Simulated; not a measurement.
# Single-point calculation of Al

Al (C2/c, 2 atoms in the cell), computed with DFT, PBE, dispersion d3bj, plane waves, PAW, no spin polarisation.

The structure derives from a Materials Project entry. Figures and captions count atoms from 1; the log counts them from 0 in places.

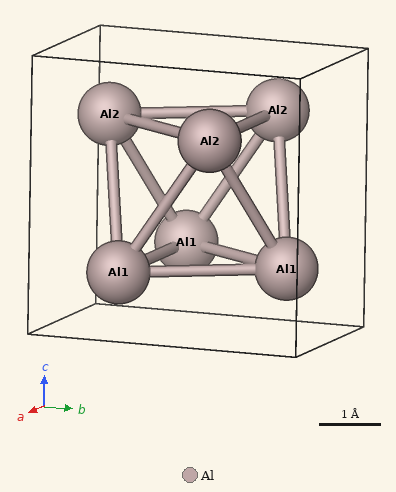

*The structure as given in the input (ball-and-stick view of the cell 2 times as large as that of the calculation, set on its symmetry axes, seen slightly off an axis; atoms are numbered from 1 in the order of the input).*

Near neighbours in the crystal (not all of them lie inside the picture): Al has 12 Al at 2.80 to 2.89 Å.

## The input
```yaml
crystal:
  lattice:
    - [2.8038237405, 0.0, 0.0]
    - [-1.4019118703, 2.428182587, 0.0]
    - [0.1870559235, 0.0, 4.6763980878]
  atoms:
    - { symbol: Al, position: [0.6658676008, 0.3317352018, 0.75] }
    - { symbol: Al, position: [0.3341323991, 0.6682647982, 0.25] }
basis:
  ecutwfc: 420
kpoints:
  mp_grid: { grid: [24, 24, 12] }
hamiltonian:
  xc: pbe
  dispersion: d3bj
scf:
  occupations: { method: gaussian, width: 0.1 }
  convergence: { dr2_threshold: 1.0e-06 }
output:
  forces: true
  eigenvalues: true
  stress: true
```

Hardware: 1 thread of Arm Neoverse V1, 24 GiB of memory available, shared host.

Run as:
```bash
dft run input.yaml --threads 1 --pin off --max-ram 2560MiB --backend cpu --events-out ev --progress --plain --runs-dir out
```

## Log
```
Warning: scf.convergence.dr2_threshold = 1e-6 eV is looser than this run's default, which is 1e-7 eV or tighter. The error in the forces grows as the threshold's square root, so leave the key out unless less accurate forces are enough
Warning: output.stress: scf.convergence.dr2_threshold = 1e-6 eV is looser than the 2e-10 eV advised for a printed stress (1e-10 eV for each atom of the cell: 2). What an SCF threshold leaves in a stress goes as its square root, and in the free energy as the threshold itself, and one threshold admits the most on a small cell: of the crystals measured, under no hybrid functional and no lock of the moments, on runs that ended without the residual-converged pass, on stresses that held no estimate of that error, the worst erred by over 100 MPa in a component at 1e-7 eV an atom and by under 5 at 1e-10. Set scf.convergence.dr2_threshold to 2e-10 eV or tighter. The threshold is an SCF's pass mark: one that does not reach it within its budget of iterations ends unconverged, or closes short of it on a stop that the run arms, and scf.convergence.dr2_threshold's page says what that costs each kind of run
Engine: dft, aarch64-unknown-linux-gnu
Pseudopotentials: kind: paw
Pseudopotential: Al, paw, valence charge 3, recommended cutoff 420 eV (normal), Al.paw
Functional definition: PBE
  parameter kappa = 0.804
  parameter beta = 0.06672455060314922
  exchange = pbe_x(kappa = kappa, mu = beta*pi^2/3)
  correlation = pbe_c(beta = beta)
Crystal: 2 atoms, lattice volume = 31.838 Å³
Basis set: ecut = 420 eV, 623 PW (Γ), exchange–correlation on 40×40×64 points (8 copies of the dense FFT grid, shifted against one another)
Bands: 7, of which v1, the nominal top of the filled ones, is band 3 counted from 1 (2 counted from 0)
Symmetry: 4 space group operations
Space group: C2/c (ITA 15), of the structure as read, at distance tolerance 3.2e-5 Å
k-points: 1814 of 6912
Non-local potential: Al, projectors of the file, l = 0: 2, l = 1: 2, l = 2: 1
PAW form: soft (Blöchl's): semilocal exchange-correlation on the pseudo side does not see the compensation charge
PAW one-centre angular grid: Al, 110 points (default); XC on 64 Gauss nodes
Initial density: superposition of atomic densities (neutral atoms: chi_scale 0, normalization atom), corrected by the library's trained network
Initial wavefunctions: pseudopotential atomic-orbital guess
Functional: x = pbe(κ = 0.804, μ = 0.2195149727645171), c = pbe(β = 0.06672455060314922)
SCF iter   1: F=—  HF=-1075.623957 eV  |F-HF|=—  |Δ(HF+E_count)|=         —  Δρ=1.96e-3  dr2=1.44e-3  ethr=1.77e-3  ⟨swp⟩=5.2  Hψ=101566  notcnv=0
preconditioner: auto → none  [metal: Δε(μ)=0.002 eV  Ē_g=9.189 eV  σ=0.100 eV  W_gap=0.01  n_scr=2 (ndim 8)  ℏωp=16.1 eV  f_vac=0.000  D(μ)=0.80/eV (n_scr^D=2)  sad-step TF]
SCF iter   2: F=—  HF=-1075.623789 eV  |F-HF|=—  |Δ(HF+E_count)|=   1.68e-4  Δρ=1.21e-3  dr2=5.60e-4  ethr=2.40e-5  ⟨swp⟩=1.0  Hψ=27281  notcnv=0
SCF iter   3: F=—  HF=-1075.623661 eV  |F-HF|=—  |Δ(HF+E_count)|=   1.29e-4  Δρ=4.08e-5  dr2=3.37e-7  ethr=9.33e-6  ⟨swp⟩=1.6  Hψ=14388  notcnv=0
iter 4 did not close the SCF: its close was put off for the readings that it lacked (scf_convergence_deferred on its scf_iter line)
SCF iter   4: F=-1075.623661 eV  HF=-1075.623661 eV  |F-HF|=1.47e-8  |Δ(HF+E_count)|=   3.85e-7  Δρ=9.10e-6  dr2=1.21e-8  ethr=5.62e-9  ⟨swp⟩=2.2  Hψ=17583  notcnv=0
iter 5 did not close the SCF: its close was put off for the readings that it lacked (scf_convergence_deferred on its scf_iter line)
SCF iter   5: F=-1075.623661 eV  HF=-1075.623661 eV  |F-HF|=3.46e-11  |Δ(HF+E_count)|=   1.55e-8  Δρ=5.06e-7  dr2=8.03e-11  ethr=2.02e-10  ⟨swp⟩=2.0  Hψ=17815  notcnv=0
SCF iter   6: F=-1075.623661 eV  HF=-1075.623661 eV  |F-HF|=6.82e-13  |Δ(HF+E_count)|=  2.91e-11  Δρ=7.80e-8  dr2=7.73e-13  ethr=1.34e-12  ⟨swp⟩=1.6  Hψ=42407  notcnv=0
SCF 1 converged in 6 iterations: F = -1075.623661 eV  dr2 = 7.73e-13
  greatest PAW one-centre occupation: 0.454 electrons in one spin orbital (limit 2), on the Al atom at site 1 (counted from 0), in its partial waves of l = 0
```

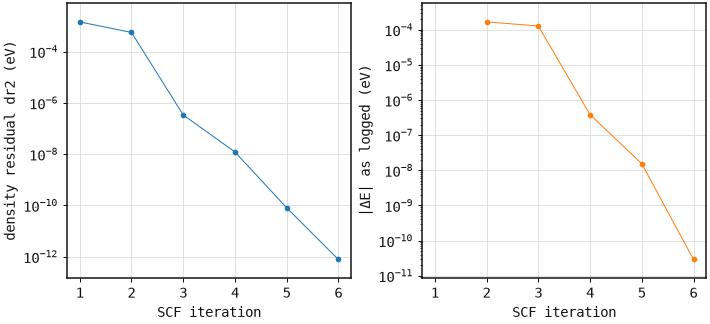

*Convergence of the self-consistent field: density residual dr2 and size of the energy change against the SCF iteration.*

The residual falls at every step.

```
SCF converged after 6 iterations
Free energy (F): -1075.623661 eV
Harris-Foulkes:  -1075.623661 eV  (|F-HF|=6.82e-13)
Internal energy: -1075.619670 eV  (E = F + TS)
E sigma→0 (E₀):  -1075.621666 eV
Entropy (-TS):   -0.003991 eV (-1.995 meV/atom)
Fermi energy:    8.325219 eV
--- Per-component energies (eV) ---
  E_band       = 22.847738
  E_kinetic    = 46.597339
  E_local      = 20.865324  (includes V_loc(G=0)·N_el)
  E_nonlocal   = 20.923136
  E_hartree    = 0.211951
  E_xc         = -79.947760
  E_vxc        = -58.532105  (∫ρ·V_xc dr)
  E_paw        = -934.796615  (= ΣΔE_a)
  E_vpaw       = -7.429853  (= ΣTr[D̂ρ^β])
  E_aug_tail   = -0.000004  (compensation charges beyond the density's cutoff)
  E_ewald      = -148.774721
  E_disp       = -0.698321  (pairwise vdW)
  E_smearing   = -0.003991  (= −TS)
  E_closure    = 0.000000  (closes the sum)
  Σ components = -1075.623661   (vs F -1075.623661, Δ=0.00e0)
--- Forces (eV/Å), atoms counted from 1 ---
  atom   1  Al     0.00000000    -0.00318505    -0.00000000
  atom   2  Al    -0.00000000     0.00318505     0.00000000
  max |Σ_I F_I| component: 0.00e0 eV/Å
--- Stress (GPa, compression-positive) ---
        0.361485      -0.000000      -0.686207
       -0.000000       0.505918      -0.000000
       -0.686207      -0.000000      -0.562598
  P = ⅓ Tr σ = 0.1016 GPa (1.016 kbar)
--- Band table (eV; the first three rows and the last of 1814) ---
  k-point 0: bands = ["-3.0578", "3.4788", "3.6278", "19.5355", "19.5573", "19.7242", "19.7413"]
  k-point 1: bands = ["-3.0109", "2.5141", "4.6748", "19.4056", "19.5654", "19.5851", "19.7685"]
  k-point 2: bands = ["-2.8701", "1.5629", "5.8731", "17.8963", "19.6551", "19.6711", "19.8966"]
  k-point 1813: bands = ["1.5795", "6.8070", "7.6124", "7.8918", "9.0292", "12.4394", "12.7840"]
```

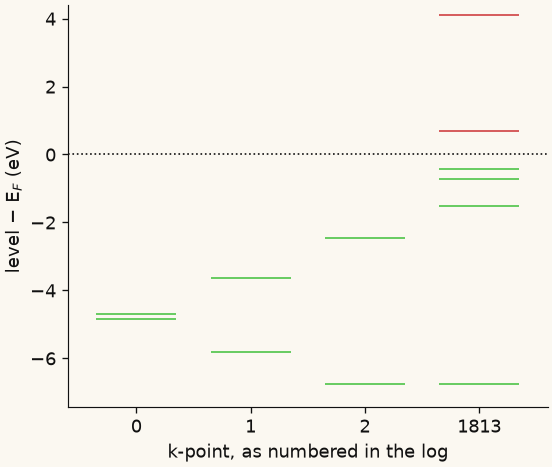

*Kohn–Sham levels near the Fermi level (dotted) at the few k-points that the log prints; levels within 0.02 eV of each other stand side by side.*

The system is metallic on the full mesh.

## Results in brief

| quantity | value |
| --- | --- |
| outcome | converged |
| space group (tolerance 0.01 Å) | C2/c (15) |
| electrons treated | 6 |
| free energy | −1075.6237 eV |
| Fermi energy | 8.325 eV |
| gap on the k-point mesh | none (metallic) |
| pressure | 0.10 GPa |
| largest force (length of the vector) | 0.003 eV/Å |
| wall time | 26 s |
| peak memory | 0.71 GiB |

## Notes

Settings chosen away from the usual ones: scf.convergence.dr2_threshold set to 1e-06. Warnings of the run: the SCF threshold is loose for the printed forces; the SCF threshold is looser than advised for the printed stress.
